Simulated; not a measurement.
# Y2C3: one candidate of a structure search, part 3 of 3

The task: take a trial cell of Y2C3 to zero force and stress.

DFT PBE, scalar-relativistic, plane waves, PAW. The steps go on from the part before.

### Step 6. Final relaxation

The end of the coarse run is made exact in the group found at a tolerance of 0.06 Å and reduced to its primitive cell.

input.yaml reads:

```yaml
crystal:
  lattice:
    - [3.8380262462, 0.0, 0.0]
    - [0.0, 3.8380262462, 0.0]
    - [0.0, 0.0, 5.2981796265]
  atoms:
    - { symbol: "Y", position: [0.0, 0.0, 0.7409594557] }
    - { symbol: "Y", position: [0.5, 0.5, 0.2538735153] }
    - { symbol: C, position: [0.5, 0.0, 0.9982605018] }
    - { symbol: C, position: [0.0, 0.5, 0.9982605018] }
    - { symbol: C, position: [0.0, 0.0, 0.2786459455] }
basis:
  ecutwfc: 420
kpoints:
  mp_grid: { grid: [10, 10, 8] }
hamiltonian:
  xc: pbe
scf:
  occupations: { method: gaussian, width: 0.1 }
output:
  forces: true
  stress: true
  eigenvalues: true
relax:
  adjacent_minimum: "off"
  f_tol: 0.01
  max_steps: 80
  cell: { stress_tol: 0.05 }
```

The run is started by

```sh
> dft run input.yaml --threads 1 --pin off --max-ram 2560MiB --backend cpu --events-out ev --progress --plain --runs-dir out
```

The program printed:

```text
Warning: RAYON_NUM_THREADS=1 ignored (pool sized by the plan → 1); use --threads N
Engine: dft, aarch64-unknown-linux-gnu
Pseudopotentials: kind: paw
Pseudopotential: Y, paw, valence charge 11, recommended cutoff 420 eV (normal), Y.paw
Pseudopotential: C, paw, valence charge 4, recommended cutoff 420 eV (normal), C.paw
Functional definition: PBE
  parameter kappa = 0.804
  parameter beta = 0.06672455060314922
  exchange = pbe_x(kappa = kappa, mu = beta*pi^2/3)
  correlation = pbe_c(beta = beta)
Crystal: 5 atoms, lattice volume = 78.045 Å³
Basis set: ecut = 420 eV, 1513 PW (Γ), exchange–correlation on 54×54×72 points (8 copies of the dense FFT grid, shifted against one another)
Bands: 22, of which v1, the nominal top of the filled ones, is band 17 counted from 1 (16 counted from 0)
Symmetry: 8 space group operations
Space group: P4mm (ITA 99), of the structure as read, at distance tolerance 4.3e-5 Å
k-points: 105 of 800 (time reversal used)
Non-local potential: Y, projectors of the file, l = 0: 3, l = 1: 2, l = 2: 2, l = 3: 1
Non-local potential: C, projectors of the file, l = 0: 2, l = 1: 2, l = 2: 1
PAW form: soft (Blöchl's): semilocal exchange-correlation on the pseudo side does not see the compensation charge
PAW one-centre angular grid: Y, 590 points (default); XC on 64 Gauss nodes
PAW one-centre angular grid: C, 110 points (default); XC on 64 Gauss nodes
Initial density: superposition of atomic densities (neutral atoms: chi_scale 0, normalization atom), corrected by the library's trained network
Initial wavefunctions: pseudopotential atomic-orbital guess
Functional: x = pbe(κ = 0.804, μ = 0.2195149727645171), c = pbe(β = 0.06672455060314922)
SCF iter   1: F=—  HF=-8444.128913 eV  |F-HF|=—  |Δ(HF+E_count)|=         —  Δρ=8.05e-3  dr2=1.20e-1  ethr=1.77e-3  ⟨swp⟩=5.2  Hψ=9928  notcnv=0
preconditioner: auto → Kerker (q_TF=auto, 2.375 Å⁻¹)  [metal: Δε(μ)=0.008 eV  Ē_g=13.084 eV  σ=0.100 eV  W_gap=0.05  n_scr=20 (ndim 8)  ℏωp=23.0 eV  f_vac=0.000  D(μ)=3.67/eV (n_scr^D=36)]
SCF iter   2: F=—  HF=-8444.115640 eV  |F-HF|=—  |Δ(HF+E_count)|=   1.33e-2  Δρ=4.13e-3  dr2=3.45e-2  ethr=3.52e-4  ⟨swp⟩=1.0  Hψ=3152  notcnv=0
SCF iter   3: F=—  HF=-8444.111277 eV  |F-HF|=—  |Δ(HF+E_count)|=   4.36e-3  Δρ=6.76e-4  dr2=5.73e-4  ethr=1.02e-4  ⟨swp⟩=1.8  Hψ=2494  notcnv=0
SCF iter   4: F=—  HF=-8444.111185 eV  |F-HF|=—  |Δ(HF+E_count)|=   9.13e-5  Δρ=1.53e-4  dr2=5.23e-5  ethr=1.69e-6  ⟨swp⟩=2.1  Hψ=2991  notcnv=0
SCF iter   5: F=—  HF=-8444.111248 eV  |F-HF|=—  |Δ(HF+E_count)|=   6.28e-5  Δρ=6.32e-5  dr2=6.77e-6  ethr=1.54e-7  ⟨swp⟩=2.7  Hψ=3708  notcnv=0
SCF iter   6: F=—  HF=-8444.111248 eV  |F-HF|=—  |Δ(HF+E_count)|=   7.90e-8  Δρ=1.83e-5  dr2=3.47e-7  ethr=1.99e-8  ⟨swp⟩=2.3  Hψ=3203  notcnv=0
SCF iter   7: F=-8444.111248 eV  HF=-8444.111248 eV  |F-HF|=2.59e-9  |Δ(HF+E_count)|=   1.38e-7  Δρ=3.81e-6  dr2=1.82e-8  ethr=2.94e-10  ⟨swp⟩=6.4  Hψ=8575  notcnv=0
SCF 1 converged in 7 iterations: F = -8444.111248 eV  dr2 = 1.82e-8
relax step   1: F+E_penalty+E_count = -8444.11124836 eV  Δ(F+E_penalty+E_count) = +0.000e0 eV  max|allowed force component| = 3.495e-1 eV/Å  Δτ_max = 0.0000 Å  P = +0.189 GPa  Ω = 78.045 Å³  (7 SCF iters, dr2 threshold 1.00e-7 eV, accepted)
Crystal: 5 atoms, lattice volume = 79.491 Å³
Basis set: ecut = 420 eV, 1561 PW (Γ), exchange–correlation on 54×54×72 points (8 copies of the dense FFT grid, shifted against one another)
Initial density: handed on by an earlier stage of this run
Initial wavefunctions: those handed on with the density
iter 1 solved again at ethr=1.43e-3 eV; its pass at ethr=3.10e-3 eV (dr2=4.86e-1 eV) is discarded
SCF iter   1: F=—  HF=-8444.285864 eV  |F-HF|=—  |Δ(HF+E_count)|=         —  Δρ=1.55e-2  dr2=4.88e-1  ethr=1.43e-3  ⟨swp⟩=1.0  Hψ=13884  notcnv=0
preconditioner: auto → Kerker (q_TF=auto, 2.368 Å⁻¹)  [metal: Δε(μ)=0.001 eV  Ē_g=13.158 eV  σ=0.100 eV  W_gap=0.01  n_scr=18 (ndim 8)  ℏωp=22.8 eV  f_vac=0.000  D(μ)=3.10/eV (n_scr^D=28)]
SCF iter   2: F=—  HF=-8444.232700 eV  |F-HF|=—  |Δ(HF+E_count)|=   5.32e-2  Δρ=7.42e-3  dr2=1.29e-1  ethr=1.43e-3  ⟨swp⟩=1.0  Hψ=2310  notcnv=0
SCF iter   3: F=—  HF=-8444.211673 eV  |F-HF|=—  |Δ(HF+E_count)|=   2.10e-2  Δρ=1.14e-3  dr2=3.13e-3  ethr=3.80e-4  ⟨swp⟩=1.8  Hψ=2652  notcnv=0
SCF iter   4: F=—  HF=-8444.211095 eV  |F-HF|=—  |Δ(HF+E_count)|=   5.78e-4  Δρ=4.17e-4  dr2=2.28e-4  ethr=9.22e-6  ⟨swp⟩=2.4  Hψ=3313  notcnv=0
SCF iter   5: F=—  HF=-8444.211107 eV  |F-HF|=—  |Δ(HF+E_count)|=   1.19e-5  Δρ=9.29e-5  dr2=1.36e-5  ethr=6.71e-7  ⟨swp⟩=2.1  Hψ=2962  notcnv=0
SCF iter   6: F=—  HF=-8444.211109 eV  |F-HF|=—  |Δ(HF+E_count)|=   1.93e-6  Δρ=2.78e-5  dr2=1.15e-6  ethr=4.00e-8  ⟨swp⟩=2.3  Hψ=3088  notcnv=0
SCF iter   7: F=-8444.211109 eV  HF=-8444.211109 eV  |F-HF|=3.10e-9  |Δ(HF+E_count)|=   2.59e-7  Δρ=6.85e-6  dr2=6.00e-8  ethr=1.47e-9  ⟨swp⟩=5.3  Hψ=9596  notcnv=0
SCF 2 converged in 7 iterations: F = -8444.211109 eV  dr2 = 6.00e-8
relax step   2: F+E_penalty+E_count = -8444.21110940 eV  Δ(F+E_penalty+E_count) = -9.986e-2 eV  max|allowed force component| = 4.551e-1 eV/Å  Δτ_max = 0.0608 Å  P = -0.492 GPa  Ω = 79.491 Å³  energy of the carried Pulay correction = -1.630e-3 eV  (7 SCF iters, dr2 threshold 5.00e-7 eV, accepted)
Crystal: 5 atoms, lattice volume = 80.020 Å³
Basis set: ecut = 420 eV, 1577 PW (Γ), exchange–correlation on 54×54×72 points (8 copies of the dense FFT grid, shifted against one another)
iter 1 solved again at ethr=1.01e-3 eV; its pass at ethr=3.10e-3 eV (dr2=3.44e-1 eV) is discarded
SCF iter   1: F=—  HF=-8444.357540 eV  |F-HF|=—  |Δ(HF+E_count)|=         —  Δρ=1.40e-2  dr2=3.45e-1  ethr=1.01e-3  ⟨swp⟩=1.0  Hψ=14176  notcnv=0
preconditioner: auto → Kerker (q_TF=auto, 2.366 Å⁻¹)  [metal: Δε(μ)=0.018 eV  Ē_g=13.202 eV  σ=0.100 eV  W_gap=0.10  n_scr=18 (ndim 8)  ℏωp=22.7 eV  f_vac=0.000  D(μ)=2.26/eV (n_scr^D=18)]
SCF iter   2: F=—  HF=-8444.315204 eV  |F-HF|=—  |Δ(HF+E_count)|=   4.23e-2  Δρ=6.43e-3  dr2=8.61e-2  ethr=1.01e-3  ⟨swp⟩=1.0  Hψ=2310  notcnv=0
SCF iter   3: F=—  HF=-8444.300287 eV  |F-HF|=—  |Δ(HF+E_count)|=   1.49e-2  Δρ=1.11e-3  dr2=2.11e-3  ethr=2.53e-4  ⟨swp⟩=1.9  Hψ=2703  notcnv=0
SCF iter   4: F=—  HF=-8444.299863 eV  |F-HF|=—  |Δ(HF+E_count)|=   4.24e-4  Δρ=3.21e-4  dr2=1.59e-4  ethr=6.22e-6  ⟨swp⟩=2.4  Hψ=3637  notcnv=0
SCF iter   5: F=—  HF=-8444.299863 eV  |F-HF|=—  |Δ(HF+E_count)|=   6.24e-8  Δρ=8.31e-5  dr2=9.97e-6  ethr=4.66e-7  ⟨swp⟩=2.8  Hψ=3858  notcnv=0
SCF iter   6: F=—  HF=-8444.299864 eV  |F-HF|=—  |Δ(HF+E_count)|=   1.05e-6  Δρ=2.25e-5  dr2=6.24e-7  ethr=2.93e-8  ⟨swp⟩=2.6  Hψ=3548  notcnv=0
SCF iter   7: F=-8444.299864 eV  HF=-8444.299864 eV  |F-HF|=5.23e-9  |Δ(HF+E_count)|=   2.01e-7  Δρ=4.75e-6  dr2=2.89e-8  ethr=1.47e-9  ⟨swp⟩=5.2  Hψ=9296  notcnv=0
SCF 3 converged in 7 iterations: F = -8444.299864 eV  dr2 = 2.89e-8
relax step   3: F+E_penalty+E_count = -8444.29986428 eV  Δ(F+E_penalty+E_count) = -8.875e-2 eV  max|allowed force component| = 4.231e-1 eV/Å  Δτ_max = 0.0716 Å  P = +0.136 GPa  Ω = 80.020 Å³  energy of the carried Pulay correction = -2.219e-3 eV  (7 SCF iters, dr2 threshold 5.00e-7 eV, accepted)
[... from here on, the SCF cycles and remarks between the steps are left out ...]
relax step   4: F+E_penalty+E_count = -8444.38749368 eV  Δ(F+E_penalty+E_count) = -8.763e-2 eV  max|allowed force component| = 4.798e-1 eV/Å  Δτ_max = 0.1952 Å  P = -0.951 GPa  Ω = 82.000 Å³  energy of the carried Pulay correction = -4.389e-3 eV  (7 SCF iters, dr2 threshold 5.00e-7 eV, accepted)
relax step   5: F+E_penalty+E_count = -8444.36761710 eV  Δ(F+E_penalty+E_count) = +1.988e-2 eV  max|allowed force component| = 7.375e-1 eV/Å  Δτ_max = 0.0699 Å  P = +1.009 GPa  Ω = 81.114 Å³  energy of the carried Pulay correction = -3.424e-3 eV  (6 SCF iters, dr2 threshold 5.00e-7 eV, rejected (line search))
relax step   6: F+E_penalty+E_count = -8444.40718025 eV  Δ(F+E_penalty+E_count) = -1.969e-2 eV  max|allowed force component| = 8.923e-2 eV/Å  Δτ_max = 0.0348 Å  P = -0.061 GPa  Ω = 81.550 Å³  energy of the carried Pulay correction = -3.900e-3 eV  (10 SCF iters, accepted)
relax step   7: F+E_penalty+E_count = -8444.40610070 eV  Δ(F+E_penalty+E_count) = +1.080e-3 eV  max|allowed force component| = 1.135e-1 eV/Å  Δτ_max = 0.0186 Å  P = +0.109 GPa  Ω = 81.971 Å³  energy of the carried Pulay correction = -4.357e-3 eV  (6 SCF iters, dr2 threshold 4.98e-7 eV, rejected (line search))
relax step   8: F+E_penalty+E_count = -8444.40732723 eV  Δ(F+E_penalty+E_count) = -1.470e-4 eV  max|allowed force component| = 1.828e-2 eV/Å  Δτ_max = 0.0093 Å  P = -0.038 GPa  Ω = 81.806 Å³  energy of the carried Pulay correction = -4.178e-3 eV  (8 SCF iters, accepted)
relax step   9: F+E_penalty+E_count = -8444.40750321 eV  Δ(F+E_penalty+E_count) = -1.760e-4 eV  max|allowed force component| = 2.551e-3 eV/Å  Δτ_max = 0.0035 Å  P = -0.022 GPa  Ω = 81.774 Å³  energy of the carried Pulay correction = -4.144e-3 eV  (6 SCF iters, dr2 threshold 2.09e-8 eV, accepted)
relax step  10: F+E_penalty+E_count = -8444.42069266 eV  Δ(F+E_penalty+E_count) = -1.319e-2 eV  max|allowed force component| = 4.523e-3 eV/Å  Δτ_max = 0.0000 Å  P = +0.169 GPa  Ω = 81.774 Å³  stress off target by 2.83e-1 GPa  SCF on the basis re-selected at this cell (its energy is not comparable with the rows above)  (6 SCF iters)
relax step  11: F+E_penalty+E_count = -8444.42076179 eV  Δ(F+E_penalty+E_count) = -6.913e-5 eV  max|allowed force component| = 4.467e-3 eV/Å  Δτ_max = 0.0045 Å  P = -0.002 GPa  Ω = 82.057 Å³  energy of the carried Pulay correction = -3.113e-4 eV  (6 SCF iters, dr2 threshold 2.00e-7 eV, accepted)
iter 1 solved again at ethr=2.09e-7 eV; its pass at ethr=3.10e-3 eV (dr2=7.10e-5 eV) is discarded
SCF iter   1: F=—  HF=-8444.421069 eV  |F-HF|=—  |Δ(HF+E_count)|=         —  Δρ=1.50e-5  dr2=3.10e-8  ethr=2.09e-7  ⟨swp⟩=3.1  Hψ=16172  notcnv=0
eigensolver tolerance schedule: the retry pair's looser diagonalisation over-reported the residual by 2290.42 of it (diagonalisation noise at 0.18 of the residual, at the tolerance the schedule requests for it); recorded, not acted on — ethr = c·dr2/N_el stays at c = 1.0e-1
preconditioner: auto → Kerker (q_TF=auto, 2.356 Å⁻¹)  [metal: Δε(μ)=0.022 eV  Ē_g=13.286 eV  σ=0.100 eV  W_gap=0.12  n_scr=18 (ndim 8)  ℏωp=22.5 eV  f_vac=0.000  D(μ)=2.25/eV (n_scr^D=18)]
SCF iter   2: F=—  HF=-8444.421086 eV  |F-HF|=—  |Δ(HF+E_count)|=   1.72e-5  Δρ=7.84e-6  dr2=6.89e-9  ethr=9.11e-11  ⟨swp⟩=2.2  Hψ=4182  notcnv=0
SCF iter   3: F=—  HF=-8444.421086 eV  |F-HF|=—  |Δ(HF+E_count)|=   8.55e-8  Δρ=1.02e-6  dr2=4.47e-10  ethr=2.03e-11  ⟨swp⟩=2.0  Hψ=3264  notcnv=0
SCF iter   4: F=—  HF=-8444.421086 eV  |F-HF|=—  |Δ(HF+E_count)|=  7.84e-10  Δρ=2.15e-7  dr2=9.77e-11  ethr=1.31e-12  ⟨swp⟩=2.6  Hψ=3231  notcnv=0
iter 5 did not close the SCF: its close was put off for the readings that it lacked (scf_convergence_deferred on its scf_iter line)
SCF iter   5: F=-8444.421086 eV  HF=-8444.421086 eV  |F-HF|=3.64e-12  |Δ(HF+E_count)|=  1.09e-11  Δρ=8.85e-8  dr2=1.39e-11  ethr=1.00e-12  ⟨swp⟩=1.0  Hψ=2310  notcnv=0
SCF iter   6: F=-8444.421086 eV  HF=-8444.421086 eV  |F-HF|=1.82e-12  |Δ(HF+E_count)|=  1.82e-12  Δρ=1.29e-8  dr2=1.48e-13  ethr=1.00e-12  ⟨swp⟩=3.0  Hψ=6978  notcnv=0
SCF 12 converged in 6 iterations: F = -8444.421086 eV  dr2 = 1.48e-13
relax step  12: F+E_penalty+E_count = -8444.42108606 eV  Δ(F+E_penalty+E_count) = -3.243e-4 eV  max|allowed force component| = 4.381e-3 eV/Å  Δτ_max = 0.0000 Å  P = -0.001 GPa  Ω = 82.057 Å³  stress off target by 1.94e-3 GPa  SCF on the basis re-selected at this cell (its energy is not comparable with the rows above)  (6 SCF iters)
basis re-selected at this cell: Δ(F+E_penalty+E_count) = -3.243e-4 eV, ΔP = +0.001 GPa vs the last step (what re-selecting the basis moved, of the pressure what is left beyond the Pulay correction that the steps carried, after the strain that the cell walked since its last selection, with what the two solves' SCF thresholds leave and, on support functions, any second-order correction that the steps lacked; it is no measure of the basis error at this ecutwfc). This SCF's stress stands 1.94e-3 GPa from its target on what of the cell is left free (relax.cell.stress_tol is 5.00e-2 GPa) and its largest allowed force component is 4.38e-3 eV/Å (relax.f_tol is 1.00e-2 eV/Å): within both
SCF converged after 6 iterations
Free energy (F): -8444.421086 eV
Harris-Foulkes:  -8444.421086 eV  (|F-HF|=1.82e-12)
Internal energy: -8444.409818 eV  (E = F + TS)
E sigma→0 (E₀):  -8444.415452 eV
Entropy (-TS):   -0.011268 eV (-2.254 meV/atom)
Fermi energy:    9.808438 eV
--- Per-component energies (eV) ---
  E_band       = -181.923967
  E_kinetic    = 861.501392
  E_local      = -1528.352700  (includes V_loc(G=0)·N_el)
  E_nonlocal   = 183.308795
  E_hartree    = 499.046906
  E_xc         = -489.083498
  E_vxc        = -574.480116  (∫ρ·V_xc dr)
  E_paw        = -5944.922519  (= ΣΔE_a)
  E_vpaw       = -121.995172  (= ΣTr[D̂ρ^β])
  E_aug_tail   = 0.000019  (compensation charges beyond the density's cutoff)
  E_ewald      = -2025.908213
  E_smearing   = -0.011268  (= −TS)
  E_closure    = 0.000000  (closes the sum)
  Σ components = -8444.421086   (vs F -8444.421086, Δ=0.00e0)
--- Forces (eV/Å), atoms counted from 1 ---
  atom   1  Y     -0.00000000    -0.00000000     0.00001815
  atom   2  Y      0.00000000    -0.00000000     0.00010149
  atom   3  C      0.00000000     0.00000000     0.00213059
  atom   4  C     -0.00000000     0.00000000     0.00213059
  atom   5  C      0.00000000     0.00000000    -0.00438049
  max |Σ_I F_I| component: 3.30e-7 eV/Å
--- Stress (GPa, compression-positive) ---
       -0.001940       0.000000       0.000000
        0.000000      -0.001940      -0.000000
        0.000000      -0.000000      -0.000437
  P = ⅓ Tr σ = -0.0014 GPa (-0.014 kbar)
--- Band table (eV; the first three rows and the last of 105) ---
  k-point 0: bands = ["-32.3201", "-31.6408", "-12.5395", "-12.4199", "-12.4199", "-11.8623", "-11.7513", "-11.7513", "-2.5233", "0.9963", "2.5716", "5.7840", "5.7840", "7.3518", "7.8596", "8.8519", "9.1613", "9.1613", "11.4390", "11.4390", "11.9242", "12.2810"]
  k-point 1: bands = ["-32.3199", "-31.6409", "-12.5399", "-12.4174", "-12.4174", "-11.8729", "-11.7537", "-11.7537", "-2.4509", "1.0067", "2.5642", "5.7428", "5.7428", "7.2257", "7.7546", "8.8325", "9.1277", "9.1277", "11.6073", "11.6158", "11.6158", "12.3429"]
  k-point 2: bands = ["-32.3194", "-31.6412", "-12.5407", "-12.4113", "-12.4113", "-11.8984", "-11.7594", "-11.7594", "-2.2675", "1.0322", "2.5290", "5.6482", "5.6482", "7.0321", "7.5233", "8.5685", "9.0519", "9.0519", "11.2738", "12.0863", "12.0863", "12.5226"]
  k-point 104: bands = ["-32.3092", "-31.6295", "-12.5247", "-12.5247", "-12.4899", "-11.9403", "-11.9403", "-11.9028", "-0.1299", "0.6472", "0.6472", "6.0293", "6.8482", "7.3464", "7.3464", "9.6017", "10.3249", "10.8293", "10.8293", "10.8452", "10.9185", "13.2353"]
--- Relaxed structure (10 steps of the walk, 8 accepted, 2 SCFs on fresh bases) ---
  F+E_penalty+E_count = -8444.42108606 eV   max|allowed force component| = 4.381e-3 eV/Å   (the final SCF, on the basis selected at the relaxed cell)
  cell:  # Å, volume = 82.0569 Å³
    - [4.0976594732206095, 6.918748822420264e-34, -1.5913122291566608e-32]
    - [6.918748822420264e-34, 4.0976594732206095, 0.0]
    - [-2.1967171382075995e-32, 0.0, 4.887012700403431]
  atoms:
    - { symbol: Y, position: [-2.7072227711461284e-33, -1.3177747429038154e-82, 0.7477362719979205] }
    - { symbol: Y, position: [0.5, 0.5, 0.24004838495858155] }
    - { symbol: C, position: [0.5, -9.31658439804246e-67, 1.0292639193880924] }
    - { symbol: C, position: [4.290408654921111e-34, 0.5, 1.0292639193880924] }
    - { symbol: C, position: [1.4326452292163474e-33, 6.588873714519077e-83, 0.22368742436731215] }
```

Wall time 3 min (1 thread of Arm Neoverse V2, shared host); peak memory 0.43 GiB.

Step by step:

```
step  E - E(step 1) (eV/cell)  largest force component (eV/Å)  pressure (GPa)  volume (Å³)
   1                   0.0000                          0.3495            0.19        78.04
   2                  -0.0999                          0.4551           -0.49        79.49
   3                  -0.1886                          0.4231            0.14        80.02
   4                  -0.2762                          0.4798           -0.95        82.00
   5                  -0.2564                          0.7375            1.01        81.11
   6                  -0.2959                          0.0892           -0.06        81.55
   7                  -0.2949                          0.1135            0.11        81.97
   8                  -0.2961                          0.0183           -0.04        81.81
   9                  -0.2963                          0.0026           -0.02        81.77
  10                  -0.3094                          0.0045            0.17        81.77
  11                  -0.3095                          0.0045            0.00        82.06
  12                  -0.3098                          0.0044            0.00        82.06
```

Step 1 is the start. Steps 10, 12 each repeat the geometry before them on a plane-wave basis chosen anew, so the energy can jump there without any move. Steps 5, 7 were tried and not accepted.

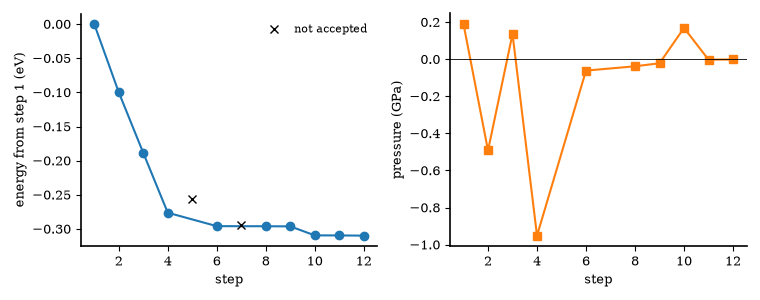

Energy and pressure along the relaxation.

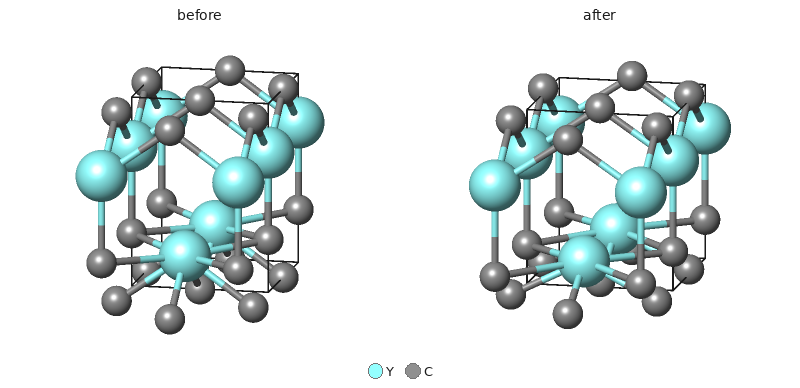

The structure before (left) and after (right) the relaxation, drawn at the same scale.

|  | before | after | change |
| --- | --- | --- | --- |
| a (Å) | 3.838 | 4.098 | +6.8 % |
| b (Å) | 3.838 | 4.098 | +6.8 % |
| c (Å) | 5.298 | 4.887 | -7.8 % |
| volume (Å³/atom) | 15.61 | 16.41 | +5.1 % |
| shortest distance (Å) | 2.349 | 2.258 | -3.8 % |
| space group (0.01 Å) | P4mm | P4mm | same |

Forces and stress were held to the start's 8 operations: a distortion of lower symmetry was not tested.

### Step 7. Variant: xc rpbe, scf.algorithm direct_min, accuracy low

input.yaml reads:

```yaml
crystal:
  lattice:
    - [4.0976594732, 0.0, 0.0]
    - [0.0, 4.0976594732, 0.0]
    - [0.0, 0.0, 4.8870127004]
  atoms:
    - { symbol: "Y", position: [0.0, 0.0, 0.747736272] }
    - { symbol: "Y", position: [0.5, 0.5, 0.240048385] }
    - { symbol: C, position: [0.5, 0.0, 1.0292639194] }
    - { symbol: C, position: [0.0, 0.5, 1.0292639194] }
    - { symbol: C, position: [0.0, 0.0, 0.2236874244] }
basis:
  ecutwfc: 420
kpoints:
  mp_grid: { grid: [10, 10, 8] }
hamiltonian:
  xc: rpbe
scf:
  occupations: { method: gaussian, width: 0.1 }
  algorithm: direct_min
output:
  forces: true
  eigenvalues: true
  stress: true
accuracy: low
```

The run is started by

```sh
> dft run input.yaml --threads 1 --pin off --max-ram 2560MiB --backend cpu --events-out ev --progress --plain --runs-dir out
```

The program printed (excerpt; [...] marks lines left out):

```text
Warning: RAYON_NUM_THREADS=1 ignored (pool sized by the plan → 1); use --threads N
[...]
[... 3 set-up lines as earlier in the session ...]
Functional definition: RPBE
[...]
Crystal: 5 atoms, lattice volume = 82.057 Å³
[...]
  atom   2  Y     -0.00000000     0.00000000     0.09203811
  atom   3  C     -0.00000000     0.00000000    -0.01387875
  atom   4  C      0.00000000     0.00000000    -0.01387875
  atom   5  C     -0.00000000     0.00000000     0.00213161
[...]
--- Stress (GPa, compression-positive) ---
        2.458250       0.000000      -0.000000
        0.000000       2.458250       0.000000
       -0.000000       0.000000       1.999825
  P = ⅓ Tr σ = 2.3054 GPa (23.054 kbar)
--- Band table (eV; the first three rows and the last of 105) ---
[... band rows left out ...]
[...]
```

Wall time 48 s (1 thread of Arm Neoverse V2, shared host); peak memory 0.56 GiB.

| run | ending | energy change | pressure (GPa) | gap (eV) | force (eV/Å) | cycles | time |
| --- | --- | --- | --- | --- | --- | --- | --- |
| step 6 | converged | - | 0.0 | 0.00 | 0.00 | - | 3 min |
| variant | converged | not comparable | 2.3 | 0.00 | 0.09 | 7 | 48 s |

After a change of functional the difference of the totals has no physical meaning; the pressure goes from 0.0 to 2.3 GPa and the largest force goes from 0.00 to 0.09 eV/Å. The accuracy level changed too.

### Step 8. Summary of results

The summary covers parts 1 to 3. Changes of volume or cell count from the first structure of part 1.

| quantity | value |
| --- | --- |
| symmetry at the end (tolerance 0.05 Å) | space group P4mm (No. 99) |
| conventional cell | a = 4.098 Å, b = 4.098 Å, c = 4.887 Å, α = 90.00°, β = 90.00°, γ = 90.00° |
| volume | 16.41 Å³/atom |
| energy over the elements | +1.15 eV/atom |
| gap on the mesh | none (metal) |

In words: The space group P4mm (No. 99) is kept, and the volume per atom grows by 5.0 % from the first guess. With a positive formation energy it can't be a ground state. No finished test with a distortion of lower symmetry is shown, so the end may be a saddle point. Other magnetic orders were not searched.
